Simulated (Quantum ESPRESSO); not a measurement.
# Structure of GaSb

GaSb in the cubic space group F4̄3m, with a = 6.208 Å. The picture shows the structure after relaxing cell and atoms with PBE in Quantum ESPRESSO.

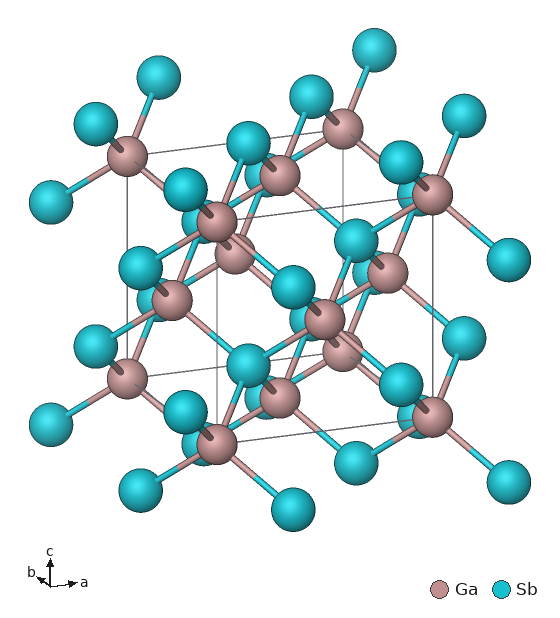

Thin lines mark the conventional cell. Atoms beyond the cell are drawn where they complete the neighbours of those inside.

**How many Sb atoms surround each Ga, and how are they arranged?** Four Sb, at the corners of a regular tetrahedron, 2.69 Å away.

**And seen from Sb: to which atoms is it bound?** To four Ga.

**Which formula do these two numbers give?** Each Ga has 4 bonds to Sb and each Sb has 4 to Ga, so there is 4/4 = 1 Sb for each Ga: GaSb.

The run (Quantum ESPRESSO's pw.x, cell relaxation, PBE, GaSb, 2 atoms, k-mesh 8×8×8, cutoff 80 Ry) took 74 s on 4 MPI ranks of Arm Neoverse V1, shared host.

[This study's Quantum ESPRESSO runs used version 7.5.]
